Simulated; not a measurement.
# C_N in AlN (F-43m), charge +1, part 2 of 2

One charge state (+1) of a substitutional impurity in AlN (F-43m), run in a cell of 54 host atoms with 1 N taken out and 1 C put in.

Plane-wave PAW DFT, r2SCAN; relaxation and single points of a defect supercell at fixed charge in a uniform background.

So far: Starting point; Geometry, r2SCAN.

## 2. Geometry, r2SCAN (continued)

Level of this step: plane-wave PAW DFT, r2SCAN; relaxation of all atoms of a defect supercell at fixed charge in a uniform background; PAW set soft_1.

Relaxation path:

| step | energy less that of the first step (eV) | largest force component (eV/Å) |
| --- | --- | --- |
| 1 | 0.0000 | 2.2133 |
| 2 | -1.4262 | 1.5060 |
| 3 | -1.8792 | 1.2810 |
| 4 | -2.0744 | 0.1318 |
| 5 | -2.0818 | 0.0296 |
| 6 | -2.0823 | 0.0081 |

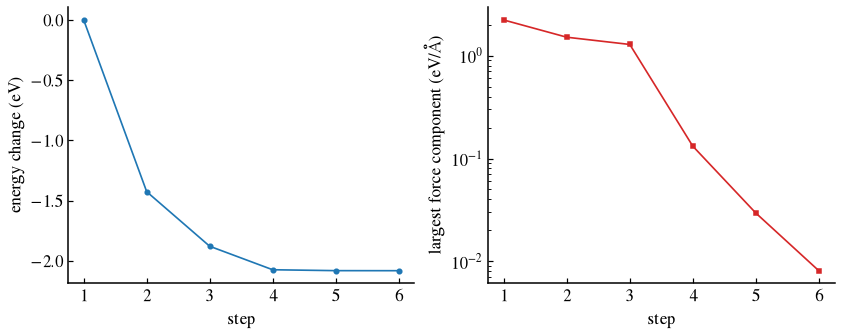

Energy and largest force along the relaxation.

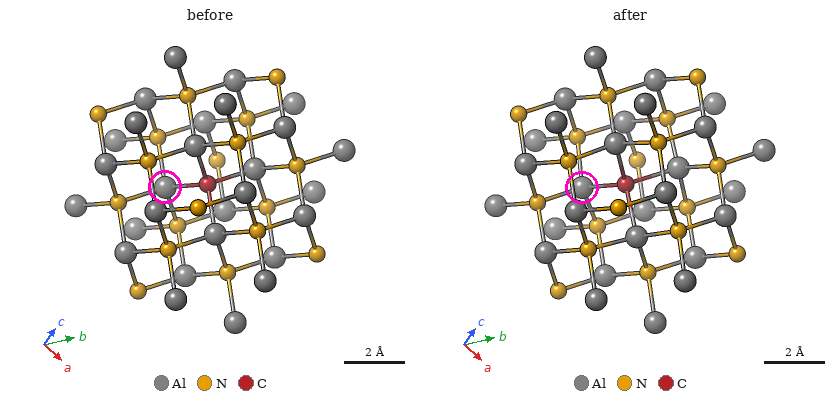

Before and after: the atoms that start within 5 Å of the centre. Al27, which moves most, is ringed if it is among them.

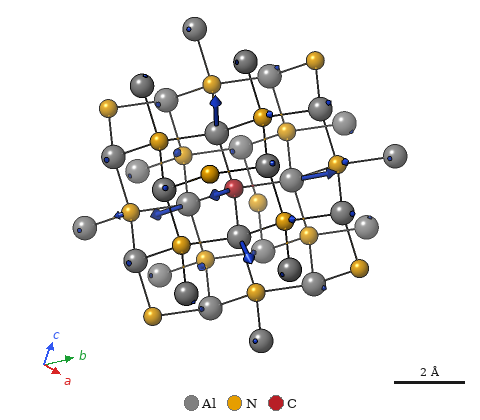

Displacements in the relaxation from the typed sites near the centre, exaggerated, the mean shift taken out; the longest in the cell stands for 0.15 Å.

The atoms that moved most (Å, from the sites as typed, ahead of the random displacement, the mean shift of all atoms taken out):

| atom | dx | dy | dz | length |
| --- | --- | --- | --- | --- |
| Al27 | -0.085 | -0.085 | -0.086 | 0.148 |
| Al33 | 0.082 | -0.042 | 0.082 | 0.123 |
| Al45 | -0.041 | 0.082 | 0.082 | 0.123 |
| Al29 | 0.082 | 0.082 | -0.042 | 0.123 |
| C28 | -0.055 | -0.055 | -0.054 | 0.095 |
| N10 | -0.002 | -0.024 | -0.024 | 0.034 |
| N22 | -0.024 | -0.002 | -0.024 | 0.033 |
| N26 | -0.024 | -0.024 | -0.002 | 0.033 |

The largest force component ends at 0.0081 eV/Å, within the tolerance of 0.02 eV/Å. The energy fell by 2.08 eV, counted from the randomly displaced start.

Neighbours of C28 at the end:

| atom | distance (Å) |
| --- | --- |
| Al27 | 1.945 |
| Al45 | 2.046 |
| Al33 | 2.046 |
| Al29 | 2.047 |
| N26 | 3.046 |
| N22 | 3.046 |
| N10 | 3.047 |
| N32 | 3.089 |
| N44 | 3.090 |
| N40 | 3.090 |
| N16 | 3.090 |
| N12 | 3.091 |
| N24 | 3.091 |

## 3. Levels and charges at this geometry

Defect states can disperse in a cell of this size, so the energy is taken again at a 2×2×2 shifted mesh, on the relaxed structure. This run also reports how far each state near the gap is spread, and the spin density at the nuclei.

The sampling is now a 2×2×2 shifted mesh.

qp1_M2.point/input.yaml

```yaml
crystal:
  checkpoint: "../qp1_M2.relax.run"
  host: checkpoint
total_charge: 1
basis:
  ecutwfc: 500
  xc_grid: 2
hamiltonian:
  xc: r2scan
  pseudopotentials: { kind: paw, paw: { folder: soft_1 } }
kpoints:
  mp_grid: { grid: [2, 2, 2], shift: [0.5, 0.5, 0.5] }
magnetization:
  spin_polarized: true
  initial_magnetization: 2
  spin_locking: { lock_magnetization: hard }
scf:
  occupations: { method: fermi_dirac, width: 0.01 }
  max_iter: 80
output:
  forces: true
  eigenvalues: true
  charged_corrections:
    epsilon: 4.64
    static_epsilon: 8.51
    defect_position: [0.416667, 0.416667, 0.416667]
  eigenstates: { localisation: true }
  populations: true
  efg: {}
checkpoint:
  read: "../qp1_M2.relax.run"
  write: "../qp1_M2.point.run"
  compress: false
  write_wavefunctions: false
  write_every: 100000
```

Started as:

```console
$ dft run input.yaml --threads 4 --pin off --max-ram 7536MiB --backend cpu --events-out ev --progress --plain --runs-dir out
```

Numbers of over 12 decimals in the logs are rounded to 6 here.

The log of the run:

```text
[...]
crystal.checkpoint: the structure is that of <dir>, a `relax` run, at its step 6: its result, under r2scan at a charge of 1 e; 54 atoms read, 0 with a starting moment; crystal.structure_sha256 for this input is
[...]
Crystal: 54 atoms, lattice volume = 563.102 Å³
Basis set: ecut = 500 eV, 14331 PW (Γ), exchange–correlation on 144×144×144 points (8 copies of the dense FFT grid, shifted against one another)
Bands: 162, of which v1, the nominal top of the filled ones, is band 107 counted from 1 (106 counted from 0)
Symmetry: 1 space group operations
[...]
k-points: 4 of 8 (time reversal used)
[...]
Stability of the state it starts from, as read at its close in the collinear treatment: not read, because the mixer in use, unlike msr1, does not test its closes by its own steps (another_mixer); its run was given moments
Starting moments: Σ|m| = 2 μB on 54 of 54 sites; this step starts from the density that it was given
[...]
SCF iter  10: F=-24936.825442 eV  HF=-24936.825442 eV  |F-HF|=6.55e-11  |Δ(HF+E_count)|=   3.39e-8  Δρ=1.81e-6 (↑1.71e-6 ↓1.81e-6)  dr2=4.96e-8  dr2_τ=3.29e-10  dr2_m=7.24e-10  M=2.000 μB ∫|m|=2.175 μB  ethr=4.67e-11  ⟨swp⟩=12.1  Hψ=5747  notcnv=0
SCF 1 converged in 10 iterations: F = -24936.825442 eV  dr2 = 4.96e-8
[...]
this state was not tested for a lower state beside it, because the mixer in use, unlike msr1, does not test its closes by its own steps (another_mixer; see scf.mixing.algorithm and scf.lower_state_search)
SCF converged after 10 iterations
Magnetization: 2.0000 μB (108.0000 up, 106.0000 down)
Absolute magnetization: 2.1789 μB (∫|ρ↑−ρ↓|, with the PAW one-centre terms)
[...]
Per-site moments (μB) at R_I (Å): [(2.4793867087556308e-5, 0.779210), (0.00418612, 0.776845), (0.00341665, 0.776877), [... 51 left out ...]
Free energy (F): -24936.825442 eV
[...]
Internal energy: -24936.825442 eV  (E = F + TS)
E sigma→0 (E₀):  -24936.825442 eV
Fermi energy:    7.145091 (↑ 8.840763, ↓ 7.145091) eV
[...]
--- Forces (eV/Å), atoms counted from 1 ---
  atom   1  Al     0.04771686     0.04419886     0.04420291
  atom   2  N     -0.03282495    -0.03339597    -0.03360405
  [... 13 atoms left out ...]
  atom  16  N     -0.07991360     0.01779966     0.01158555
  [... 7 atoms left out ...]
  atom  24  N      0.01046246    -0.08081218     0.01786164
  [... 2 atoms left out ...]
  atom  27  Al    -0.00535451    -0.00423603    -0.00584998
  atom  28  C     -0.02891128    -0.02916630    -0.02966866
  atom  29  Al     0.04029851     0.04301622    -0.12851816
  [... 2 atoms left out ...]
  atom  32  N      0.01249142     0.01773361    -0.07854866
  atom  33  Al     0.04021844    -0.12724674     0.04409213
  [... 6 atoms left out ...]
  atom  40  N      0.01516998    -0.07936156     0.01335345
  [... 3 atoms left out ...]
  atom  44  N      0.01796811     0.01287325    -0.08056087
  atom  45  Al    -0.12874904     0.04380537     0.04470701
  [... 9 atoms left out ...]
  max |Σ_I F_I| component: 1.67e-2 eV/Å
--- PAW observables at the nuclei: V_zz in 10²¹ V/m², potentials from the cell's mean, atoms counted from 1 ---
  [... 30 lines on atoms farther from the defect left out ...]
  atom  16  N  V_zz =    +1.039530   η = 0.5044   by run symmetry: allowed
            electrostatic potential = -516.340104 V   contact ρ = 1411.267339 e/Å³   contact ρ_s (e/Å³): all electrons +0.125615, valence +0.213534
  [... 14 lines on atoms farther from the defect left out ...]
  atom  24  N  V_zz =    +1.037963   η = 0.5065   by run symmetry: allowed
[...]
atom  27  Al V_zz =    -0.013523   η = 0.8687   by run symmetry: allowed
[...]
atom  28  C  V_zz =    -6.017962   η = 0.0004   by run symmetry: allowed
[...]
atom  29  Al V_zz =    +3.489744   η = 0.2140   by run symmetry: allowed
[...]
atom  32  N  V_zz =    +1.038246   η = 0.5073   by run symmetry: allowed
[...]
atom  33  Al V_zz =    +3.467863   η = 0.2204   by run symmetry: allowed
[...]
atom  40  N  V_zz =    +1.041517   η = 0.5038   by run symmetry: allowed
[...]
atom  44  N  V_zz =    +1.038973   η = 0.5060   by run symmetry: allowed
[...]
atom  45  Al V_zz =    +3.458189   η = 0.2218   by run symmetry: allowed
[...]
--- Charged-cell corrections in eV (Makov–Payne, q = +1.000 e, ε = 4.640 of the electrons, 8.510 with the ions) ---
[...]
E_corr1          = +0.542727  (monopole, q²α_M/2εL)
  F Makov-Payne    = n/a  (the rows are of the electrons' constant alone; dft place-levels tells what screens the charge)
[...]
--- Band table (eV; the first three rows and the last of 8) ---
[...]
[... further k-points left out ...]
--- Löwdin populations: 54 sites ---
  site symbol       q [e]    m [muB]
     0     Al      1.8750    -0.0002
     1      N      6.0367     0.0059
  [... 13 atoms left out ...]
    15      N      6.0140     0.0816
  [... 7 atoms left out ...]
    23      N      6.0141     0.0815
  [... 2 atoms left out ...]
    26     Al      1.9241    -0.0353
    27      C      4.7352     1.2834
    28     Al      1.9006     0.0199
  [... 2 atoms left out ...]
    31      N      6.0140     0.0816
    32     Al      1.9009     0.0194
  [... 6 atoms left out ...]
    39      N      6.0140     0.0817
  [... 3 atoms left out ...]
    43      N      6.0140     0.0816
    44     Al      1.9010     0.0193
  [... 9 atoms left out ...]
  spilling = 0.007827 (of n_electrons = 214.000000)
```

The job ended after 1.9 min (4 threads of Arm Neoverse V1, shared host; peak memory 3 GiB; 7.4 min of CPU time).

The column dr2 measures how far the density is from self-consistency, as an energy; F and HF (Harris–Foulkes) agree once it is small.

Under r2SCAN at a 2×2×2 shifted mesh the largest force component on this structure is 0.13 eV/Å, so it isn't at rest in these settings.

States next to the filling edge at the first k-point, on the run's own zero (eigenstates.tsv). The participation number counts the atoms that a state is spread over, of 54; bands count from 0.

| spin | band | energy (eV) | occupation | participation | largest share on | share |
| --- | --- | --- | --- | --- | --- | --- |
| down | 100 | 6.334 | 1.00 | 31.5 | N44 | 0.04 |
| down | 101 | 6.389 | 1.00 | 29.9 | N42 | 0.06 |
| down | 102 | 6.389 | 1.00 | 29.9 | N50 | 0.07 |
| down | 103 | 6.612 | 1.00 | 24.8 | N6 | 0.07 |
| down | 104 | 6.612 | 1.00 | 24.7 | N52 | 0.07 |
| down | 105 | 6.774 | 1.00 | 5.6 | C28 | 0.39 |
| down | 106 | 7.884 | 0.00 | 4.0 | C28 | 0.47 |
| down | 107 | 7.885 | 0.00 | 4.0 | C28 | 0.47 |
| down | 108 | 11.755 | 0.00 | 47.1 | Al27 | 0.03 |
| down | 109 | 11.833 | 0.00 | 49.5 | Al19 | 0.03 |
| down | 110 | 11.833 | 0.00 | 49.5 | Al3 | 0.03 |
| up | 102 | 6.329 | 1.00 | 24.3 | N50 | 0.10 |
| up | 103 | 6.430 | 1.00 | 27.1 | C28 | 0.09 |
| up | 104 | 6.431 | 1.00 | 27.0 | C28 | 0.09 |
| up | 105 | 6.477 | 1.00 | 8.5 | C28 | 0.30 |
| up | 106 | 6.638 | 1.00 | 32.6 | N36 | 0.05 |
| up | 107 | 6.638 | 1.00 | 32.6 | N52 | 0.05 |
| up | 108 | 11.745 | 0.00 | 47.1 | Al27 | 0.03 |
| up | 109 | 11.813 | 0.00 | 49.7 | Al19 | 0.03 |
| up | 110 | 11.814 | 0.00 | 49.7 | Al3 | 0.03 |
| up | 111 | 12.133 | 0.00 | 52.3 | N18 | 0.03 |
| up | 112 | 12.591 | 0.00 | 48.2 | Al33 | 0.04 |

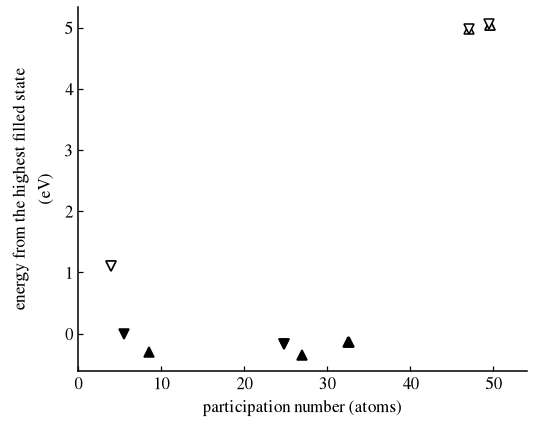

States next to the filling edge at the first k-point: energy against spread. Filled marks are occupied, open marks empty; triangles up and down are the spins.

Under r2SCAN at the first k-point of a 2×2×2 shifted mesh, the highest filled state is spin down, spread over 6 of 54 atoms, and the lowest empty one, 1.11 eV above it, is spin down, spread over 4 of 54 atoms.

Löwdin populations of the atoms near the centre, and their excess over far atoms of the same element, which can also hold differences between inequivalent host sites (the log counts sites from 0):

| atom | distance from the centre (Å) | electrons | excess |
| --- | --- | --- | --- |
| C28 | 0.10 | 4.735 | - |
| Al45 | 2.01 | 1.901 | 0.024 |
| Al33 | 2.01 | 1.901 | 0.024 |
| Al29 | 2.02 | 1.901 | 0.023 |
| Al27 | 2.04 | 1.924 | 0.047 |
| N44 | 3.08 | 6.014 | -0.025 |
| N32 | 3.08 | 6.014 | -0.025 |
| N40 | 3.09 | 6.014 | -0.025 |

The largest moments in the atoms' spheres: C28 0.76, N40 0.06, N32 0.06, N16 0.06, N44 0.06, N12 0.06 μB.

Contact couplings A = (2/3) μ0 ge μB gN μN ρs / (2S h), for each element's most abundant magnetic isotope:

| atom | isotope | distance from the centre (Å) | contact spin density (e/Å³) | A (MHz) |
| --- | --- | --- | --- | --- |
| C28 | 13C | 0.10 | 0.532 | 44.3 |
| Al27 | 27Al | 2.04 | -0.312 | -27.0 |
| Al19 | 27Al | 4.76 | 0.0648 | 5.6 |
| Al3 | 27Al | 4.76 | 0.0648 | 5.6 |
| Al7 | 27Al | 4.76 | 0.0647 | 5.6 |
| Al45 | 27Al | 2.01 | -0.0372 | -3.2 |
| Al33 | 27Al | 2.01 | -0.0368 | -3.2 |
| N40 | 14N | 3.09 | 0.126 | 3.0 |
| N16 | 14N | 3.09 | 0.126 | 3.0 |
| N32 | 14N | 3.08 | 0.126 | 3.0 |

From the caveats of place-levels on the r2SCAN run of this state at a 2×2×2 shifted mesh, each cut to its opening words:

- charge +1 (2 μB): its alignment with the host at atomic sites is doubtful: the mean over the far sites moves by -0.0969 eV from their farther parts to their nearer, more than [...]
- charge +1 (2 μB): flagged: stability check not made

## 4. What came out

| Property | Result |
| --- | --- |
| charge | +1 |
| total moment | 2.00 μB, locked in the input |
| energy gained in the first finished relaxation of this state as set up | 2.08 eV, from the randomly displaced start |
| largest displacement from the ideal sites | 0.15 Å |
| neighbours of C28 | Al 1.94, Al 2.05, Al 2.05, Al 2.05, N 3.05, N 3.05, N 3.05, N 3.09, N 3.09, N 3.09, N 3.09, N 3.09, N 3.09 Å |
| correction by place-levels, image charge and alignment (r2SCAN) | 0.26 eV |
| move of C28 off its site | 0.09 Å |
| highest filled state at the first k-point | spin down, spread over 6 of 54 atoms |
| lowest empty state at the first k-point | 1.11 eV above it, spin down, spread over 4 of 54 atoms |
| largest moment in an atom's sphere | 0.76 μB on C28 |
| largest contact hyperfine coupling | 44 MHz (13C, C28) |

At charge +1 the cell relaxes by 2.08 eV from its start (a figure that depends in part on that start) in its first finished relaxation; after the last one (r2SCAN) atoms stand up to 0.15 Å from the ideal sites; at the first k-point the highest filled state is spread over 6 of 54 atoms and the lowest empty one lies 1.11 eV above it. place-levels (r2SCAN) holds charge +1 at 2 μB (lowest) and 0 μB (0.51 eV over the lowest), and puts (+1/0) at 0.36 eV above the valence top, with a gap of 3.92 eV. The energy fell by 2.082 eV from the randomly displaced start; against the sites as typed, Al27 ends farthest off, by 0.15 Å, once the mean shift is taken out. Against a neutral run at the same places, place-levels reads the difference in charge as narrow (1.01 Å where it is widest against the cell, wide from 1.31 Å); the carrier so read can be that of either run. What this leaves open: r2SCAN makes the gap too small and tends to spread out bound carriers; force components of up to 0.13 eV/Å remain in a run at the final settings.

[Logs are printed without paths, hosts, clocks, repeated set-up lines and the standing remarks that a program may print on its own settings, such as how far it seeks lower states.]

[Hosts, paths, dates, database ids (printed as entryN), source tags and the programs' standing remarks are cut or masked in the printed files.]

[A defect's name tells the site on which it was built; relaxed atoms can leave that site.]

[For some hosts the program warned that the k-mesh of the response run may be too coarse for force constants and the static dielectric constant; such warnings are not shown here.]
